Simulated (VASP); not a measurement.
# Which native defect does TiSi2 form most easily?, part 2 of 6

Wanted: a map of the native defects of TiSi2, all in one supercell and at one level. The start is a computed cell from the Materials Project.

VASP 6.6.1, plane waves and PAW; the level of theory is named at each step.

So far. Step 2 (The host at zero pressure): The run ended after 6 ionic steps, 0.062 eV below its first step, once forces and stress met EDIFFG = -0.02.

### 3. The perfect supercell

Level of this step: LDA; plane waves and PAW (Ti, Si) (VASP).

System of this step: TiSi2. The structure is orthorhombic, space group Cmcm (No. 63). The conventional cell has a = 3.487 Å, b = 13.245 Å, c = 3.540 Å, α = 90.00°, β = 90.00°, γ = 90.00°. Nearest to Ti lie 10 Si at 2.55 to 2.77 Å. Nearest to Si lie 4 Si at 2.48 Å and 4 Ti at 2.63 Å. Si has 2 Si at 2.37 Å and 6 Ti at 2.55 to 2.77 Å nearest. Farther neighbours are not listed.

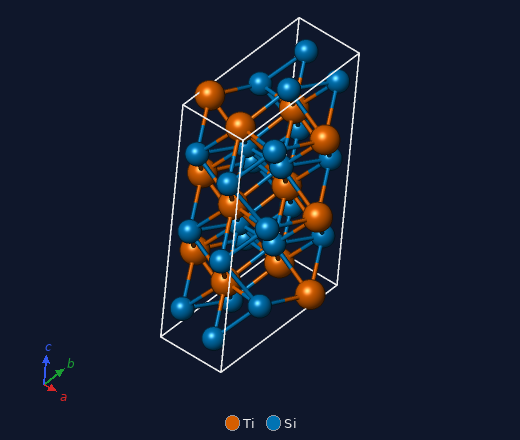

The cell of this step (titanium orange, silicon blue).

The same cell, mesh and cutoff without the defect give the energy to subtract and, in a gapped host, the band edges to count from, so that most errors cancel.

INCAR reads:

```
SYSTEM = TiSi2
PREC = Normal
ENCUT = 300
EDIFF = 1E-05
NELM = 120
ISMEAR = 1
SIGMA = 0.2
LREAL = Auto
ALGO = Fast
GGA = CA
NBANDS = 104
LASPH = .TRUE.
LORBIT = 11
LWAVE = .FALSE.
LCHARG = .FALSE.
KPAR = 4
NCORE = 2
```

POSCAR reads:

```
TiSi2
1.0
    1.7433413960      6.6223680439      3.5401535013
    1.7433413960     -6.6223680439      3.5401535013
   10.4600483760      0.0000000000      0.0000000000
Ti Si
12 24
Direct
    0.5226798965      0.7273201035      0.1250000000
    0.5226798965      0.7273201035      0.4583333333
    0.0226798965      0.2273201035      0.2916666667
    0.5226798965      0.7273201035      0.7916666667
    0.0226798965      0.2273201035      0.6250000000
    0.0226798965      0.2273201035      0.9583333333
    0.9773201035      0.7726798965      0.0416666667
    0.9773201035      0.7726798965      0.3750000000
    0.4773201035      0.2726798965      0.2083333333
    0.9773201035      0.7726798965      0.7083333333
    0.4773201035      0.2726798965      0.5416666667
    0.4773201035      0.2726798965      0.8750000000
    0.8745008268      0.3754991732      0.1250000000
    0.8745008268      0.3754991732      0.4583333333
    0.3745008268      0.8754991732      0.2916666667
    0.8745008268      0.3754991732      0.7916666667
    0.3745008268      0.8754991732      0.6250000000
    0.3745008268      0.8754991732      0.9583333333
    0.6254991732      0.1245008268      0.0416666667
    0.6254991732      0.1245008268      0.3750000000
    0.1254991732      0.6245008268      0.2083333333
    0.6254991732      0.1245008268      0.7083333333
    0.1254991732      0.6245008268      0.5416666667
    0.1254991732      0.6245008268      0.8750000000
    0.1847297764      0.0652702236      0.1250000000
    0.1847297764      0.0652702236      0.4583333333
    0.6847297764      0.5652702236      0.2916666667
    0.1847297764      0.0652702236      0.7916666667
    0.6847297764      0.5652702236      0.6250000000
    0.6847297764      0.5652702236      0.9583333333
    0.3152702236      0.4347297764      0.0416666667
    0.3152702236      0.4347297764      0.3750000000
    0.8152702236      0.9347297764      0.2083333333
    0.3152702236      0.4347297764      0.7083333333
    0.8152702236      0.9347297764      0.5416666667
    0.8152702236      0.9347297764      0.8750000000
```

KPOINTS reads:

```
Automatic mesh
0
Gamma
4 4 3
0 0 0
```

Potentials, in the order of the species: Ti and Si (LDA family, release 64).

On the command line:

```console
$ mpirun -np 8 vasp_std
```

Log:

```text
[banner, memory and clock lines left out]
running    8 mpi-ranks, on    1 nodes
 distrk:  each k-point on    2 cores,    4 groups
 distr:  one band on    2 cores,    1 groups

 POSCAR found type information on POSCAR TiSi
 POSCAR found :  2 types and      36 ions
 LDA part: xc-table for (Slater(with rela. corr.)+CA(PZ))
 , standard interpolation
 POSCAR, INCAR and KPOINTS ok, starting setup
 FFT: planning ... GRIDC
 FFT: planning ... GRID_SOFT
 FFT: planning ... GRID
 WAVECAR not read
 entering main loop
       N       E                     dE             d eps       ncg     rms          rms(c)
DAV:   1     0.637496793888E+03    0.63750E+03   -0.33888E+04  3536   0.786E+02
DAV:   2    -0.169070653160E+03   -0.80657E+03   -0.76217E+03  3536   0.239E+02
DAV:   3    -0.284919818125E+03   -0.11585E+03   -0.11070E+03  4936   0.835E+01
DAV:   4    -0.290036336448E+03   -0.51165E+01   -0.50353E+01  4656   0.187E+01
DAV:   5    -0.290153765227E+03   -0.11743E+00   -0.11712E+00  4544   0.295E+00    0.656E+01
RMM:   6    -0.269186046140E+03    0.20968E+02   -0.13730E+02  4050   0.368E+01    0.131E+01
RMM:   7    -0.269341291216E+03   -0.15525E+00   -0.22707E+01  4093   0.152E+01    0.166E+01
RMM:   8    -0.269601270353E+03   -0.25998E+00   -0.68439E+00  4252   0.448E+00    0.450E+00
RMM:   9    -0.269572344627E+03    0.28926E-01   -0.22902E+00  3863   0.580E+00    0.740E+00
RMM:  10    -0.269543186283E+03    0.29158E-01   -0.34887E-01  4308   0.170E+00    0.323E+00
RMM:  11    -0.269519811977E+03    0.23374E-01   -0.35975E-01  4263   0.169E+00    0.135E+00
RMM:  12    -0.269510933722E+03    0.88783E-02   -0.10818E-01  4430   0.954E-01    0.470E-01
RMM:  13    -0.269510958701E+03   -0.24979E-04   -0.15718E-02  4408   0.331E-01    0.451E-01
RMM:  14    -0.269511213795E+03   -0.25509E-03   -0.39771E-03  4708   0.148E-01    0.198E-01
RMM:  15    -0.269511029115E+03    0.18468E-03   -0.91162E-04  4501   0.833E-02    0.120E-01
RMM:  16    -0.269510961179E+03    0.67936E-04   -0.66897E-04  4408   0.719E-02    0.551E-02
RMM:  17    -0.269510979764E+03   -0.18585E-04   -0.24890E-04  4564   0.340E-02    0.124E-02
RMM:  18    -0.269510983181E+03   -0.34170E-05   -0.39719E-05  3542   0.174E-02
   1 F= -.26951098E+03 E0= -.26950655E+03  d E =-.133063E-01
```

Wall time 49 s (8 MPI ranks of AMD EPYC 7R43, shared host); peak memory 1.8 GiB.

OUTCAR, selected parts (step 3):

```text
  LATTYP: Found a base centered monoclinic cell.
 ALAT       =     7.8922559603
 B/A-ratio  =     1.6781939352
 C/A-ratio  =     1.2591754428
 COS(beta)  =    -0.3291655714

 Subroutine GETGRP returns: Found  4 space group operations
 (whereof  2 operations were pure point group operations)

The static configuration has the point symmetry S_2 .
 The point group associated with its full space group is C_2h.

 Found     17 irreducible k-points:

   k-points           NKPTS =     17   k-points in BZ     NKDIM =     17   number of bands    NBANDS=    104

   dimension x,y,z NGX =    36 NGY =   36 NGZ =   48
   dimension x,y,z NGXF=    72 NGYF=   72 NGZF=   96

   ENCUT  =  300.0 eV  22.05 Ry    4.70 a.u.  10.89 10.89 14.77*2*pi/ulx,y,z

   NELECT =     144.0000    total number of electrons

 E-fermi :   8.7497

 k-point     1 :       0.0000    0.0000    0.0000
  band No.  band energies     occupation
    ...
     67       7.2469      2.00000
     68       7.2740      2.00000
     69       7.2740      2.00000
     70       7.8624      2.00000
     71       7.8624      2.00000
     72       9.1842     -0.00882
     73       9.3625     -0.00013
     74       9.3625     -0.00013
     75       9.4703     -0.00000
     76       9.4703     -0.00000
    ...

 k-point     2 :       0.2500    0.0000    0.0000
  band No.  band energies     occupation
    ...
     68       7.5679      2.00000
     69       7.6599      2.00000
     70       7.7420      2.00000
     71       8.7644      0.87590
     72       8.7687      0.84008
     73       8.8402      0.31448
     74       9.1393     -0.01886
     75       9.2321     -0.00340
     76       9.2702     -0.00145
     77       9.3537     -0.00017
    ...

  Total       -0.4030657      0.2326801     -1.3367628      0.0000000      0.0000000     -0.0490472
  in kB       -1.3167014      0.7600999     -4.3668254      0.0000000      0.0000000     -0.1602233
  external PRESSURE =      -1.6411423 kB  Pullay stress =       0.0000000 kB

  energy-cutoff  :      300.00
  volume of cell :      490.45
      direct lattice vectors                 reciprocal lattice vectors
     1.743341396  6.622368044  3.540153501     0.000000000  0.075501693  0.141236814
     1.743341396 -6.622368044  3.540153501     0.000000000 -0.075501693  0.141236814
    10.460048376  0.000000000  0.000000000     0.095601852  0.000000000 -0.047078938

 POSITION                                       TOTAL-FORCE (eV/Angst)
 -----------------------------------------------------------------------------------
      3.48668     -1.35520      4.42519        -0.000000     -0.005722      0.000000
      6.97337     -1.35520      4.42519         0.000000     -0.005722      0.000000
      3.48668     -1.35520      0.88504        -0.000000     -0.005722      0.000000
     10.46005     -1.35520      4.42519        -0.000000     -0.005722      0.000000
      6.97337     -1.35520      0.88504         0.000000     -0.005722      0.000000
     10.46005     -1.35520      0.88504         0.000000     -0.005722      0.000000
      3.48668      1.35520      6.19527        -0.000000      0.005722      0.000000
      6.97337      1.35520      6.19527        -0.000000      0.005722      0.000000
      3.48668      1.35520      2.65512        -0.000000      0.005722      0.000000
     10.46005      1.35520      6.19527        -0.000000      0.005722      0.000000
      6.97337      1.35520      2.65512        -0.000000      0.005722      0.000000
     10.46005      1.35520      2.65512         0.000000      0.005722      0.000000
      3.48668      3.30457      4.42519         0.000000      0.005044      0.000000
      6.97337      3.30457      4.42519         0.000000      0.005044      0.000000
      5.23002     -3.31780      4.42519        -0.000000      0.005044      0.000000
     10.46005      3.30457      4.42519         0.000000      0.005044      0.000000
      8.71671     -3.31780      4.42519        -0.000000      0.005044      0.000000
     12.20339     -3.31780      4.42519         0.000000      0.005044      0.000000
      1.74334      3.31780      2.65512         0.000000     -0.005044      0.000000
      5.23002      3.31780      2.65512         0.000000     -0.005044      0.000000
      3.48668     -3.30457      2.65512         0.000000     -0.005044      0.000000
      8.71671      3.31780      2.65512        -0.000000     -0.005044      0.000000
      6.97337     -3.30457      2.65512         0.000000     -0.005044      0.000000
     10.46005     -3.30457      2.65512         0.000000     -0.005044      0.000000
      1.74334      0.79111      0.88504         0.000000     -0.015374      0.000000
      5.23002      0.79111      0.88504         0.000000     -0.015374      0.000000
      5.23002      0.79111      4.42519        -0.000000     -0.015374      0.000000
      8.71671      0.79111      0.88504        -0.000000     -0.015374      0.000000
      8.71671      0.79111      4.42519         0.000000     -0.015374      0.000000
     12.20339      0.79111      4.42519        -0.000000     -0.015374      0.000000
      1.74334     -0.79111      2.65512         0.000000      0.015374      0.000000
      5.23002     -0.79111      2.65512        -0.000000      0.015374      0.000000
      5.23002     -0.79111      6.19527        -0.000000      0.015374      0.000000
      8.71671     -0.79111      2.65512         0.000000      0.015374      0.000000
      8.71671     -0.79111      6.19527         0.000000      0.015374      0.000000
     12.20339     -0.79111      6.19527        -0.000000      0.015374      0.000000
 -----------------------------------------------------------------------------------
    total drift:                               -0.000000      0.000000      0.000000

  FREE ENERGIE OF THE ION-ELECTRON SYSTEM (eV)
  ---------------------------------------------------
  free  energy   TOTEN  =      -269.5109831810 eV

  energy  without entropy=     -269.4976769242  energy(sigma->0) =     -269.50654776

 total charge
# of ion       s       p       d       tot
------------------------------------------
    1        0.427   0.662   2.913   4.002
    2        0.427   0.662   2.913   4.002
    3        0.427   0.662   2.913   4.002
    4        0.427   0.662   2.913   4.002
    5        0.427   0.662   2.913   4.002
    6        0.427   0.662   2.913   4.002
    7        0.427   0.662   2.913   4.002
    8        0.427   0.662   2.913   4.002
    9        0.427   0.662   2.913   4.002
   10        0.427   0.662   2.913   4.002
   11        0.427   0.662   2.913   4.002
   12        0.427   0.662   2.913   4.002
   13        0.757   0.918   0.000   1.674
   14        0.757   0.918   0.000   1.674
   15        0.757   0.918   0.000   1.674
   16        0.757   0.918   0.000   1.674
   17        0.757   0.918   0.000   1.674
   18        0.757   0.918   0.000   1.674
   19        0.757   0.918   0.000   1.674
   20        0.757   0.918   0.000   1.674
   21        0.757   0.918   0.000   1.674
   22        0.757   0.918   0.000   1.674
   23        0.757   0.918   0.000   1.674
   24        0.757   0.918   0.000   1.674
   25        0.779   0.942   0.000   1.720
   26        0.779   0.942   0.000   1.720
   27        0.779   0.942   0.000   1.720
   28        0.779   0.942   0.000   1.720
   29        0.779   0.942   0.000   1.720
   30        0.779   0.942   0.000   1.720
   31        0.779   0.942   0.000   1.720
   32        0.779   0.942   0.000   1.720
   33        0.779   0.942   0.000   1.720
   34        0.779   0.942   0.000   1.720
   35        0.779   0.942   0.000   1.720
   36        0.779   0.942   0.000   1.720
--------------------------------------------------
tot         23.548  30.256  34.958  88.763

[... 7 further parts left out ...]
```

This step gave:

```
electronic cycles       : 18
electrons               : 144
free energy (TOTEN)     : -269.5110 eV
energy at zero smearing : -269.5065 eV
Fermi energy            : 8.750 eV
```

The host is treated as a metal, as its relaxation found a gap under 0.3 eV or none, and only the neutral defect is run.

(Continued in part 3 of 6.)

[Lines on the potential files, build, host, timing and source positions are cut from VASP's logs without a mark.]

[Logs are printed without paths, hosts, clocks, repeated set-up lines and the standing remarks that a program may print on its own settings, such as how far it seeks lower states.]

[Hosts, paths, dates, database ids (printed as entryN), source tags and the programs' standing remarks are cut or masked in the printed files.]

[Runs that stopped without an error message from VASP are left out.]

[In band tables of VASP the shares of atoms and orbitals are scaled to a sum of 1 inside the atoms' spheres.]
